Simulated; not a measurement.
# The vacancy V_Zn in ZnSe (F-43m) at charge 0

Aim: the structure, spin and electronic states of V_Zn in ZnSe (F-43m) with charge 0. The model is a cell of 54 host atoms with 1 Zn taken out.

Calculated with an electronic-structure code; plane-wave PAW DFT, r2SCAN and PBEsol; relaxation and single points of a defect supercell.

**1. The starting structure**

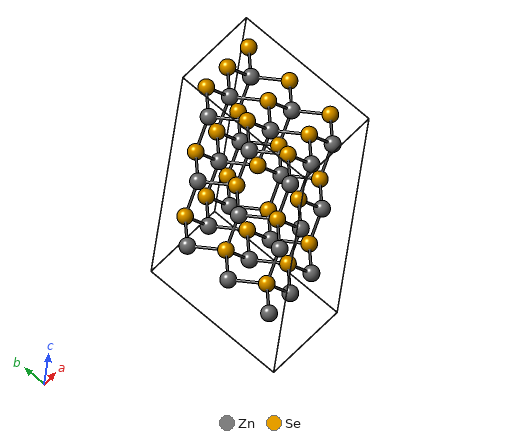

The cell as given, from a free direction (zinc grey, selenium orange).

The cell holds 53 atoms: 26 Zn and 27 Se. Its edges and angles: a = 12.017 Å, b = 12.017 Å, c = 12.017 Å, α = 60.0°, β = 60.0°, γ = 60.0°. It derives from ZnSe (space group F-43m). Nearest the centre at fractional (0.333, 0.667, 0.667): Se30 at 2.45 Å, Se34 at 2.45 Å, Se35 at 2.45 Å, Se18 at 2.45 Å, Zn50 at 4.01 Å, Zn46 at 4.01 Å, Zn52 at 4.01 Å, Zn29 at 4.01 Å.

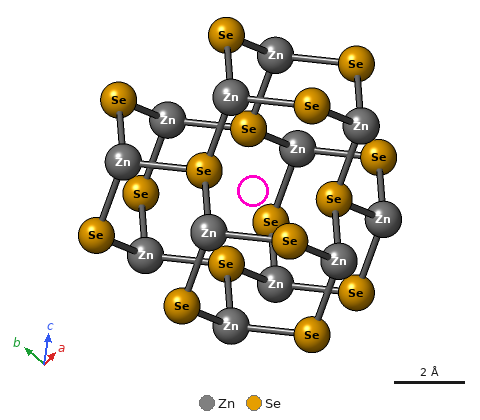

The atoms within 5 Å of the centre. A ring marks the centre wherever it is empty.

The host's dielectric constants go in as inputs: 7.48 for the electrons alone, 10.54 with the ions, computed on the host (DFPT, PBEsol, on the r2SCAN cell), and a cell off the functional's own equilibrium shifts the ionic part.

The cell's shortest repeat is 12.0 Å.

The total moment is held at 2 μB.

**2. Relaxing the atoms, r2SCAN**

Each atom starts 0.05 Å or so off its site in a random direction: a symmetric start keeps its symmetry, and would miss off-centre moves and Jahn–Teller distortions. Forces are taken at one point at (¼, ¼, ¼). The moment is locked at 2 μB to get this spin state; other moments, where tried, are runs of their own.

q0_M2.relax/input.yaml reads:

```yaml
crystal:
  lattice:
    - [0.0, 8.4973275, 8.4973275]
    - [8.4973275, 0.0, 8.4973275]
    - [8.4973275, 8.4973275, 0.0]
  atoms:
    - { symbol: Zn, position: [0.0, 0.0, 0.0] }
    - { symbol: Se, position: [0.08333333, 0.08333333, 0.08333333] }
    - { symbol: Zn, position: [0.0, 0.0, 0.33333333] }
    - { symbol: Se, position: [0.08333333, 0.08333333, 0.41666667] }
    - { symbol: Zn, position: [0.0, 0.0, 0.66666667] }
    - { symbol: Se, position: [0.08333333, 0.08333333, 0.75] }
    - { symbol: Zn, position: [0.0, 0.33333333, 0.0] }
    - { symbol: Se, position: [0.08333333, 0.41666667, 0.08333333] }
    - { symbol: Zn, position: [0.0, 0.33333333, 0.33333333] }
    - { symbol: Se, position: [0.08333333, 0.41666667, 0.41666667] }
    - { symbol: Zn, position: [0.0, 0.33333333, 0.66666667] }
    - { symbol: Se, position: [0.08333333, 0.41666667, 0.75] }
    - { symbol: Zn, position: [0.0, 0.66666667, 0.0] }
    - { symbol: Se, position: [0.08333333, 0.75, 0.08333333] }
    - { symbol: Zn, position: [0.0, 0.66666667, 0.33333333] }
    - { symbol: Se, position: [0.08333333, 0.75, 0.41666667] }
    - { symbol: Zn, position: [0.0, 0.66666667, 0.66666667] }
    - { symbol: Se, position: [0.08333333, 0.75, 0.75] }
    - { symbol: Zn, position: [0.33333333, 0.0, 0.0] }
    - { symbol: Se, position: [0.41666667, 0.08333333, 0.08333333] }
    - { symbol: Zn, position: [0.33333333, 0.0, 0.33333333] }
    - { symbol: Se, position: [0.41666667, 0.08333333, 0.41666667] }
    - { symbol: Zn, position: [0.33333333, 0.0, 0.66666667] }
    - { symbol: Se, position: [0.41666667, 0.08333333, 0.75] }
    - { symbol: Zn, position: [0.33333333, 0.33333333, 0.0] }
    - { symbol: Se, position: [0.41666667, 0.41666667, 0.08333333] }
    - { symbol: Zn, position: [0.33333333, 0.33333333, 0.33333333] }
    - { symbol: Se, position: [0.41666667, 0.41666667, 0.41666667] }
    - { symbol: Zn, position: [0.33333333, 0.33333333, 0.66666667] }
    - { symbol: Se, position: [0.41666667, 0.41666667, 0.75] }
    - { symbol: Zn, position: [0.33333333, 0.66666667, 0.0] }
    - { symbol: Se, position: [0.41666667, 0.75, 0.08333333] }
    - { symbol: Zn, position: [0.33333333, 0.66666667, 0.33333333] }
    - { symbol: Se, position: [0.41666667, 0.75, 0.41666667] }
    - { symbol: Se, position: [0.41666667, 0.75, 0.75] }
    - { symbol: Zn, position: [0.66666667, 0.0, 0.0] }
    - { symbol: Se, position: [0.75, 0.08333333, 0.08333333] }
    - { symbol: Zn, position: [0.66666667, 0.0, 0.33333333] }
    - { symbol: Se, position: [0.75, 0.08333333, 0.41666667] }
    - { symbol: Zn, position: [0.66666667, 0.0, 0.66666667] }
    - { symbol: Se, position: [0.75, 0.08333333, 0.75] }
    - { symbol: Zn, position: [0.66666667, 0.33333333, 0.0] }
    - { symbol: Se, position: [0.75, 0.41666667, 0.08333333] }
    - { symbol: Zn, position: [0.66666667, 0.33333333, 0.33333333] }
    - { symbol: Se, position: [0.75, 0.41666667, 0.41666667] }
    - { symbol: Zn, position: [0.66666667, 0.33333333, 0.66666667] }
    - { symbol: Se, position: [0.75, 0.41666667, 0.75] }
    - { symbol: Zn, position: [0.66666667, 0.66666667, 0.0] }
    - { symbol: Se, position: [0.75, 0.75, 0.08333333] }
    - { symbol: Zn, position: [0.66666667, 0.66666667, 0.33333333] }
    - { symbol: Se, position: [0.75, 0.75, 0.41666667] }
    - { symbol: Zn, position: [0.66666667, 0.66666667, 0.66666667] }
    - { symbol: Se, position: [0.75, 0.75, 0.75] }
  host:
    repeats: [3, 3, 3]
    atoms:
      - { symbol: Zn, position: [0.0, 0.0, 0.0] }
      - { symbol: Se, position: [0.25, 0.25, 0.25] }
basis:
  ecutwfc: 500
  xc_grid: 2
hamiltonian:
  xc: r2scan
  pseudopotentials: { kind: paw, paw: { folder: soft_1 } }
kpoints:
  mp_grid: { grid: [1, 1, 1], shift: [0.25, 0.25, 0.25] }
magnetization:
  spin_polarized: true
  initial_magnetization: 2
  spin_locking: { lock_magnetization: hard }
scf:
  occupations: { method: fixed }
  max_iter: 100
output:
  forces: true
  charged_corrections:
    epsilon: 7.48
    static_epsilon: 10.54
    defect_position: [0.333333, 0.666667, 0.666667]
relax:
  f_tol: 0.02
  max_steps: 80
  random_displacement: { amplitude: 0.05, seed: 4560 }
checkpoint:
  write: "../q0_M2.relax.run"
  compress: false
  write_wavefunctions: true
  write_every: 100000
```

Launch:

```
$ dft run input.yaml --threads 6 --pin off --max-ram 37683MiB --backend cuda --events-out ev --progress --plain --runs-dir out
```

Numbers of over 12 decimals in the logs are rounded to 6 here.

What it wrote:

```text
[... repeated set-up lines and file paths are left out, and long positions are rounded to six places ...]
Warning: This run holds its total moment fixed (magnetization.spin_locking.lock_magnetization: hard) and mixes its density by anderson or broyden (scf.mixing.algorithm, typed or taken by auto). [...]
Engine: dft, x86_64-unknown-linux-gnu
Pseudopotentials: kind: paw
Pseudopotential: Zn, paw, valence charge 12, recommended cutoff 500 eV (meta_gga), soft_1/Zn.paw
Pseudopotential: Se, paw, valence charge 16, recommended cutoff 500 eV (meta_gga), soft_1/Se.paw
Functional definition: r2SCAN
  parameter k0 = 0.174
  parameter k1 = 0.065
  parameter a1 = 4.9479
  exchange = r2scan_x(k0 = k0, k1 = k1, a1 = a1)
  correlation = r2scan_c
device memory: the entry about to start is reckoned to put 10.1 GiB on a device that reports 65.7 GiB free
GPU FFT provider: cuFFT
GPU libraries: cuBLAS 13.8.2, cuFFT 12.4.0, cuSOLVER 12.3.4
Crystal: 53 atoms, lattice volume = 1227.092 Å³
Basis set: ecut = 500 eV, 30923 PW (Γ), exchange–correlation on 180×180×180 points (8 copies of the dense FFT grid, shifted against one another)
Bands: 448, of which v1, the nominal top of the filled ones, is band 372 counted from 1 (371 counted from 0)
Symmetry: 1 space group operations
k-points: 1
Non-local potential: Zn, projectors of the file, l = 0: 2, l = 1: 2, l = 2: 3, l = 3: 1
Non-local potential: Se, projectors of the file, l = 0: 2, l = 1: 2, l = 2: 3, l = 3: 1
PAW form: soft (Blöchl's): semilocal exchange-correlation on the pseudo side does not see the compensation charge
PAW frozen core: Zn, regenerated for the run's functional (the file was generated under x = pbe(κ = 0.804, μ = 0.219515), c = pbe(β = 0.066725))
PAW frozen core: Se, regenerated for the run's functional (the file was generated under x = pbe(κ = 0.804, μ = 0.219515), c = pbe(β = 0.066725))
PAW one-centre angular grid: Zn, 590 points (default); XC on 160 Gauss nodes
PAW one-centre angular grid: Se, 590 points (default); XC on 160 Gauss nodes
Initial density: superposition of atomic densities (chi_scale 0.1, normalization cell, long waves kept (reshape's long-wave potential 0.19 eV rms))
Starting moments: Σ|m| = 2 μB on 53 of 53 sites
Initial wavefunctions: pseudopotential atomic-orbital guess
GPU buffer pool allocated for 729000 grid points (all kernels)
GPU transforms: local potential and band sums: pruned to the plane-wave sphere, on 90×90×90
Functional: x = r2scan, c = r2scan; τ floored in thin density (d = 2e-4 eV/Å³)
SCF iter   1: F=—  HF=-234424.641114 eV  |F-HF|=—  |Δ(HF+E_count)|=         —  Δρ=3.78e-2 (↑3.47e-2 ↓3.78e-2)  dr2=3.69e1  dr2_τ=4.67e-2  dr2_m=2.73e-1  M=2.000 μB ∫|m|=2.045 μB  β_m=1.20  ethr=3.10e-3  ⟨swp⟩=4.0  Hψ=2992  notcnv=0  defer=142
preconditioner: auto → Resta (q_TF=auto, 2.510 Å⁻¹)  ε∞=4.3  [insulator: Δε(μ)=0.343 eV  Ē_g=12.738 eV  n_scr=330 (ndim 8)  ℏωp=23.1 eV  f_vac=0.062  ε∞_Penn≈4.3]
spin=Collinear: Resta preconditioning applied to the charge; magnetization (m = ρ↑ − ρ↓) channel mixes plain (no charge-response kernel on spin).
SCF iter   2: F=—  HF=-234418.008117 eV  |F-HF|=—  |Δ(HF+E_count)|=    6.63e0  Δρ=1.90e-2 (↑1.90e-2 ↓1.86e-2)  dr2=1.13e1  dr2_τ=1.52e-2  dr2_m=6.96e-3  M=2.000 μB ∫|m|=2.293 μB  β_m=1.20  ethr=3.10e-3  ⟨swp⟩=2.0  Hψ=1427  notcnv=0  defer=142  κ⁻¹=1.0e0(r=1)
SCF iter   3: F=—  HF=-234416.009914 eV  |F-HF|=—  |Δ(HF+E_count)|=    2.00e0  Δρ=6.48e-3 (↑6.48e-3 ↓6.14e-3)  dr2=1.32e0  dr2_τ=3.50e-3  dr2_m=1.41e-2  M=2.000 μB ∫|m|=2.338 μB  β_m=1.20  ethr=1.52e-3  ⟨swp⟩=2.5  Hψ=1187  notcnv=0  defer=148  κ⁻¹=3.2e-2(r=2)
SCF iter   4: F=—  HF=-234415.851214 eV  |F-HF|=—  |Δ(HF+E_count)|=   1.59e-1  Δρ=3.83e-3 (↑3.36e-3 ↓3.83e-3)  dr2=5.97e-1  dr2_τ=9.75e-4  dr2_m=6.43e-3  M=2.000 μB ∫|m|=2.282 μB  β_m=1.20  ethr=1.78e-4  ⟨swp⟩=2.5  Hψ=1432  notcnv=0  defer=147  κ⁻¹=9.7e-3(r=3)
SCF iter   5: F=—  HF=-234415.940323 eV  |F-HF|=—  |Δ(HF+E_count)|=   8.91e-2  Δρ=2.31e-3 (↑2.31e-3 ↓2.07e-3)  dr2=2.55e-1  dr2_τ=3.70e-4  dr2_m=1.15e-3  M=2.000 μB ∫|m|=2.279 μB  β_m=1.20  ethr=8.02e-5  ⟨swp⟩=2.0  Hψ=1189  notcnv=0  defer=148  κ⁻¹=5.5e-3(r=4)
SCF iter   6: F=—  HF=-234416.053009 eV  |F-HF|=—  |Δ(HF+E_count)|=   1.13e-1  Δρ=1.87e-3 (↑9.44e-4 ↓1.87e-3)  dr2=1.65e-1  dr2_τ=6.11e-4  dr2_m=9.46e-3  M=2.000 μB ∫|m|=2.296 μB  β_m=1.20  ethr=3.43e-5  ⟨swp⟩=3.0  Hψ=1193  notcnv=0  defer=148  κ⁻¹=4.1e-4(r=5)
SCF iter   7: F=—  HF=-234416.055706 eV  |F-HF|=—  |Δ(HF+E_count)|=   2.70e-3  Δρ=1.03e-3 (↑8.90e-4 ↓1.03e-3)  dr2=4.35e-2  dr2_τ=1.31e-4  dr2_m=1.42e-3  M=2.000 μB ∫|m|=2.268 μB  β_m=1.20  ethr=2.21e-5  ⟨swp⟩=2.0  Hψ=1189  notcnv=0  defer=148  κ⁻¹=2.7e-4(r=6)
SCF iter   8: F=—  HF=-234416.047312 eV  |F-HF|=—  |Δ(HF+E_count)|=   8.39e-3  Δρ=5.65e-4 (↑5.29e-4 ↓5.65e-4)  dr2=1.02e-2  dr2_τ=2.50e-5  dr2_m=7.30e-5  M=2.000 μB ∫|m|=2.261 μB  β_m=1.20  ethr=5.85e-6  ⟨swp⟩=2.0  Hψ=1264  notcnv=0  defer=148  κ⁻¹=6.8e-5(r=7)
SCF iter   9: F=—  HF=-234416.034725 eV  |F-HF|=—  |Δ(HF+E_count)|=   1.26e-2  Δρ=2.31e-4 (↑2.14e-4 ↓2.31e-4)  dr2=1.97e-3  dr2_τ=6.30e-6  dr2_m=2.01e-5  M=2.000 μB ∫|m|=2.263 μB  β_m=1.20  ethr=1.38e-6  ⟨swp⟩=2.0  Hψ=1302  notcnv=0  defer=148  κ⁻¹=2.2e-5(r=8)
SCF iter  10: F=—  HF=-234416.037088 eV  |F-HF|=—  |Δ(HF+E_count)|=   2.36e-3  Δρ=1.37e-4 (↑1.33e-4 ↓1.37e-4)  dr2=7.03e-4  dr2_τ=2.78e-6  dr2_m=1.30e-5  M=2.000 μB ∫|m|=2.265 μB  β_m=1.20  ethr=2.65e-7  ⟨swp⟩=2.0  Hψ=1259  notcnv=0  defer=139  κ⁻¹=2.9e-5(r=8)
SCF iter  11: F=—  HF=-234416.037827 eV  |F-HF|=—  |Δ(HF+E_count)|=   7.39e-4  Δρ=1.17e-4 (↑1.03e-4 ↓1.17e-4)  dr2=5.10e-4  dr2_τ=1.68e-6  dr2_m=1.74e-5  M=2.000 μB ∫|m|=2.266 μB  β_m=1.20  ethr=9.44e-8  ⟨swp⟩=2.0  Hψ=1186  notcnv=0  defer=148  κ⁻¹=1.2e-4(r=8)
SCF iter  12: F=—  HF=-234416.037726 eV  |F-HF|=—  |Δ(HF+E_count)|=   1.01e-4  Δρ=9.27e-5 (↑9.20e-5 ↓9.27e-5)  dr2=2.72e-4  dr2_τ=7.71e-7  dr2_m=2.68e-6  M=2.000 μB ∫|m|=2.266 μB  β_m=1.20  ethr=6.85e-8  ⟨swp⟩=2.0  Hψ=1244  notcnv=0  defer=147  κ⁻¹=2.1e-5(r=8)
SCF iter  13: F=—  HF=-234416.038013 eV  |F-HF|=—  |Δ(HF+E_count)|=   2.88e-4  Δρ=4.68e-5 (↑4.57e-5 ↓4.68e-5)  dr2=8.27e-5  dr2_τ=2.47e-7  dr2_m=2.06e-6  M=2.000 μB ∫|m|=2.266 μB  β_m=1.20  ethr=3.65e-8  ⟨swp⟩=2.0  Hψ=1257  notcnv=0  defer=148  κ⁻¹=9.9e-6(r=8)
SCF iter  14: F=—  HF=-234416.038095 eV  |F-HF|=—  |Δ(HF+E_count)|=   8.20e-5  Δρ=2.54e-5 (↑2.08e-5 ↓2.54e-5)  dr2=2.85e-5  dr2_τ=5.87e-8  dr2_m=4.44e-7  M=2.000 μB ∫|m|=2.266 μB  β_m=1.20  ethr=1.11e-8  ⟨swp⟩=2.0  Hψ=1335  notcnv=0  defer=148  κ⁻¹=4.2e-5(r=8)
[...]
SCF iter   6: F=—  HF=-234416.652828 eV  |F-HF|=—  |Δ(HF+E_count)|=   3.39e-5  Δρ=4.20e-5 (↑4.20e-5 ↓3.65e-5)  dr2=3.98e-5  dr2_τ=2.12e-7  dr2_m=2.29e-6  M=2.000 μB ∫|m|=2.266 μB  β_m=1.20  ethr=4.42e-8  ⟨swp⟩=2.0  Hψ=1266  notcnv=0  defer=139  κ⁻¹=2.6e-4(r=5)
SCF iter   7: F=—  HF=-234416.654631 eV  |F-HF|=—  |Δ(HF+E_count)|=   1.80e-3  Δρ=2.87e-5 (↑2.05e-5 ↓2.87e-5)  dr2=2.98e-5  dr2_τ=7.77e-8  dr2_m=8.18e-7  M=2.000 μB ∫|m|=2.266 μB  β_m=1.20  ethr=5.35e-9  ⟨swp⟩=2.0  Hψ=1267  notcnv=0  defer=139  κ⁻¹=1.9e-4(r=6)
SCF iter   8: F=—  HF=-234416.654638 eV  |F-HF|=—  |Δ(HF+E_count)|=   6.88e-6  Δρ=7.87e-6 (↑7.08e-6 ↓7.87e-6)  dr2=3.24e-6  dr2_τ=1.13e-8  dr2_m=7.78e-8  M=2.000 μB ∫|m|=2.265 μB  β_m=1.20  ethr=4.01e-9  ⟨swp⟩=2.0  Hψ=1267  notcnv=0  defer=139  κ⁻¹=5.2e-5(r=7)
SCF iter   9: F=—  HF=-234416.654638 eV  |F-HF|=—  |Δ(HF+E_count)|=   4.45e-7  Δρ=4.84e-6 (↑3.87e-6 ↓4.84e-6)  dr2=1.83e-6  dr2_τ=3.78e-9  dr2_m=3.97e-8  M=2.000 μB ∫|m|=2.266 μB  β_m=1.20  ethr=4.36e-10  ⟨swp⟩=2.0  Hψ=1203  notcnv=0  defer=139  κ⁻¹=3.2e-5(r=8)
SCF iter  10: F=—  HF=-234416.654638 eV  |F-HF|=—  |Δ(HF+E_count)|=   2.11e-7  Δρ=3.12e-6 (↑1.99e-6 ↓3.12e-6)  dr2=3.18e-7  dr2_τ=1.87e-9  dr2_m=2.29e-8  M=2.000 μB ∫|m|=2.266 μB  β_m=1.20  ethr=2.46e-10  ⟨swp⟩=2.0  Hψ=1264  notcnv=0  defer=139  κ⁻¹=1.9e-5(r=8)
SCF iter  11: F=—  HF=-234416.654638 eV  |F-HF|=—  |Δ(HF+E_count)|=   2.58e-8  Δρ=2.45e-6 (↑1.97e-6 ↓2.45e-6)  dr2=2.25e-7  dr2_τ=5.65e-10  dr2_m=5.59e-9  M=2.000 μB ∫|m|=2.266 μB  β_m=1.20  ethr=4.28e-11  ⟨swp⟩=2.0  Hψ=1246  notcnv=0  defer=139  κ⁻¹=4.4e-6(r=8)
SCF iter  12: F=—  HF=-234416.654638 eV  |F-HF|=—  |Δ(HF+E_count)|=   8.03e-8  Δρ=1.42e-6 (↑1.32e-6 ↓1.42e-6)  dr2=5.90e-8  dr2_τ=2.10e-10  dr2_m=1.84e-9  M=2.000 μB ∫|m|=2.266 μB  β_m=1.20  ethr=1.34e-11  ⟨swp⟩=2.0  Hψ=2552  notcnv=0  κ⁻¹=1.9e-5(r=8)
SCF iter  13: F=—  HF=-234416.654639 eV  |F-HF|=—  |Δ(HF+E_count)|=   6.38e-8  Δρ=8.22e-7 (↑5.55e-7 ↓8.22e-7)  dr2=2.33e-8  dr2_τ=8.06e-11  dr2_m=1.10e-9  M=2.000 μB ∫|m|=2.266 μB  β_m=1.20  ethr=7.93e-12  ⟨swp⟩=3.0  Hψ=2162  notcnv=0  κ⁻¹=1.1e-5(r=8)
SCF iter  14: F=-234416.654639 eV  HF=-234416.654639 eV  |F-HF|=1.16e-10  |Δ(HF+E_count)|=   2.04e-9  Δρ=3.24e-7 (↑3.24e-7 ↓3.13e-7)  dr2=4.63e-9  dr2_τ=1.18e-11  dr2_m=1.22e-10  M=2.000 μB ∫|m|=2.266 μB  ethr=3.13e-12  ⟨swp⟩=3.0  Hψ=2116  notcnv=0
SCF 6 converged in 14 iterations: F = -234416.654639 eV  dr2 = 4.63e-9
relax step   6: F+E_penalty+E_count = -234416.65463854 eV  Δ(F+E_penalty+E_count) = -2.835e-3 eV  max|allowed force component| = 7.307e-3 eV/Å  Δτ_max = 0.0275 Å  (14 SCF iters, accepted)
NSCF: frozen V_eff on 1 k-points
the band table was solved once a step of the walk had ended and its energy, with any forces and stress, was formed, with the checks that follow a solve (4090 applications of the Hamiltonian). They found nothing against the state; [...]
iter 1 solved again at ethr=1.00e-12 eV; its pass at ethr=3.10e-3 eV (dr2=4.83e-9 eV) is discarded
SCF iter   1: F=—  HF=-234416.654639 eV  |F-HF|=—  |Δ(HF+E_count)|=         —  Δρ=3.23e-7 (↑3.23e-7 ↓3.14e-7)  dr2=4.62e-9  dr2_τ=1.18e-11  dr2_m=1.22e-10  M=2.000 μB ∫|m|=2.266 μB  β_m=1.20  ethr=1.00e-12  ⟨swp⟩=2.0  Hψ=3178  notcnv=0
SCF iter   2: F=-234416.654639 eV  HF=-234416.654639 eV  |F-HF|=1.16e-10  |Δ(HF+E_count)|=  6.98e-10  Δρ=2.31e-7 (↑2.16e-7 ↓2.31e-7)  dr2=2.98e-9  dr2_τ=5.13e-12  dr2_m=8.90e-12  M=2.000 μB ∫|m|=2.266 μB  ethr=1.00e-12  ⟨swp⟩=2.0  Hψ=1648  notcnv=0
SCF 7 converged in 2 iterations: F = -234416.654639 eV  dr2 = 2.98e-9
NSCF: frozen V_eff on 1 k-points
the band table was solved once a step of the walk had ended and its energy, with any forces and stress, was formed, with the checks that follow a solve (3136 applications of the Hamiltonian). They found nothing against the state; [...]
SCF converged after 2 iterations
Stability not checked: this state was not tested for a lower state beside it, because the mixer in use, unlike msr1, does not test its closes by its own steps (another_mixer; see scf.mixing.algorithm and scf.lower_state_search)
Magnetization: 2.0000 μB (373.0000 up, 371.0000 down)
Absolute magnetization: 2.2401 μB (∫|ρ↑−ρ↓|, with the PAW one-centre terms)
Spin contamination: 0.0047 ħ² per cell (⟨S²⟩ above its minimum at these occupations)
Per-site moments (μB) at R_I (Å): [(0.00156679, 1.011905), (0.011035, 1.012174), (0.00142856, 1.009847), [... 50 left out ...]
Free energy (F): -234416.654639 eV
Harris-Foulkes:  -234416.654639 eV  (|F-HF|=1.16e-10)
Internal energy: -234416.654639 eV  (E = F + TS)
E sigma→0 (E₀):  -234416.654639 eV
Fermi energy:    5.993253 (↑ 5.993253, ↓ 5.818338) eV
--- Per-component energies (eV) ---
  E_band       = -11107.406348
  E_kinetic    = 6795.493364
  E_local      = -129815.301240  (includes V_loc(G=0)·N_el)
  E_nonlocal   = 11932.090999
  E_hartree    = 60243.419977
  E_xc         = -3993.284268
  E_vxc        = -3948.435832  (∫ρ·V_xc dr)
  E_paw        = -107656.292418  (= ΣΔE_a)
  E_vpaw       = -16755.322756  (= ΣTr[D̂ρ^β])
  E_aug_tail   = 0.001849  (compensation charges beyond the density's cutoff)
  E_vtau       = 197.227068  (kinetic-family band-sum trace: ∫τ·v_τ [+ j·A + Jᵃ·Aᵃ] dr)
  E_ewald      = -71870.386344
  E_core_change = -52.396559  (= ΣΔE_core)
  E_smearing   = -0.000000  (= −TS)
  E_closure    = 0.000000  (closes the sum)
  Σ components = -234416.654639   (vs F -234416.654639, Δ=0.00e0)
--- Forces (eV/Å), atoms counted from 1 ---
  atom   1  Zn     0.00024223     0.00088876     0.00104488
  atom   2  Se    -0.00026762    -0.00122821    -0.00136958
  [... 14 atoms left out ...]
  atom  17  Zn    -0.00111922     0.00031934     0.00081167
  atom  18  Se    -0.00404727    -0.00102592     0.00140148
  [... 10 atoms left out ...]
  atom  29  Zn     0.00246801    -0.00127657    -0.00038826
  atom  30  Se     0.00007583    -0.00579286    -0.00091362
  [... 2 atoms left out ...]
  atom  33  Zn     0.00167058     0.00232433    -0.00396197
  atom  34  Se    -0.00109172    -0.00144469    -0.00395924
  atom  35  Se     0.00219655    -0.00045098    -0.00064339
  [... 10 atoms left out ...]
  atom  46  Zn    -0.00018758     0.00209968     0.00286566
  [... 3 atoms left out ...]
  atom  50  Zn     0.00008033     0.00544117    -0.00051156
  [... 1 atom left out ...]
  atom  52  Zn     0.00229321    -0.00253110    -0.00222635
  [... 1 atom left out ...]
  max |Σ_I F_I| component: 5.33e-4 eV/Å
--- Band table (eV) ---
  k-point 0 ↑: bands = ["-41.7384", "-41.7381", "-41.7379", "-41.7314", [... 440 left out ...] "14.1387", "14.1390", "14.2425", "14.3224"]
  k-point 0 ↓: bands = ["-41.7160", "-41.7156", "-41.7154", "-41.7121", [... 440 left out ...] "14.1589", "14.1592", "14.2622", "14.3410"]
--- Relaxed structure (6 steps of the walk, 6 accepted, 0 SCFs on fresh bases) ---
  F+E_penalty+E_count = -234416.65463854 eV   max|allowed force component| = 7.307e-3 eV/Å
  atoms:
    - { symbol: Zn, position: [0.001449, -0.000666, -0.000106] }
    - { symbol: Se, position: [0.083884, 0.083179, 0.083692] }
    [... 14 atoms left out ...]
    - { symbol: Zn, position: [0.000115, 0.668657, 0.669203] }
    - { symbol: Se, position: [0.083676, 0.749559, 0.750068] }
    [... 10 atoms left out ...]
    - { symbol: Zn, position: [0.335923, 0.332933, 0.669151] }
    - { symbol: Se, position: [0.416727, 0.416520, 0.750097] }
    [... 2 atoms left out ...]
    - { symbol: Zn, position: [0.335895, 0.668697, 0.333431] }
    - { symbol: Se, position: [0.416660, 0.749430, 0.417259] }
    - { symbol: Se, position: [0.408819, 0.741547, 0.742114] }
    [... 10 atoms left out ...]
    - { symbol: Zn, position: [0.663654, 0.335788, 0.668932] }
    [... 3 atoms left out ...]
    - { symbol: Zn, position: [0.663593, 0.668438, 0.336249] }
    [... 1 atom left out ...]
    - { symbol: Zn, position: [0.653394, 0.671548, 0.672127] }
    [... 1 atom left out ...]
```

The job ended after 23 s (1 × NVIDIA H100 80GB HBM3 with 6 threads of AMD EPYC 7R13 (Zen 3), shared host; peak memory 3.3 GiB).

[end of part 1 of 2]

[Logs are printed without paths, hosts, clocks, repeated set-up lines and the standing remarks that a program may print on its own settings, such as how far it seeks lower states.]

[Hosts, paths, dates, database ids (printed as entryN), source tags and the programs' standing remarks are cut or masked in the printed files.]

[A defect's name tells the site on which it was built; relaxed atoms can leave that site.]

[For some hosts the program warned that the k-mesh of the response run may be too coarse for force constants and the static dielectric constant; such warnings are not shown here.]
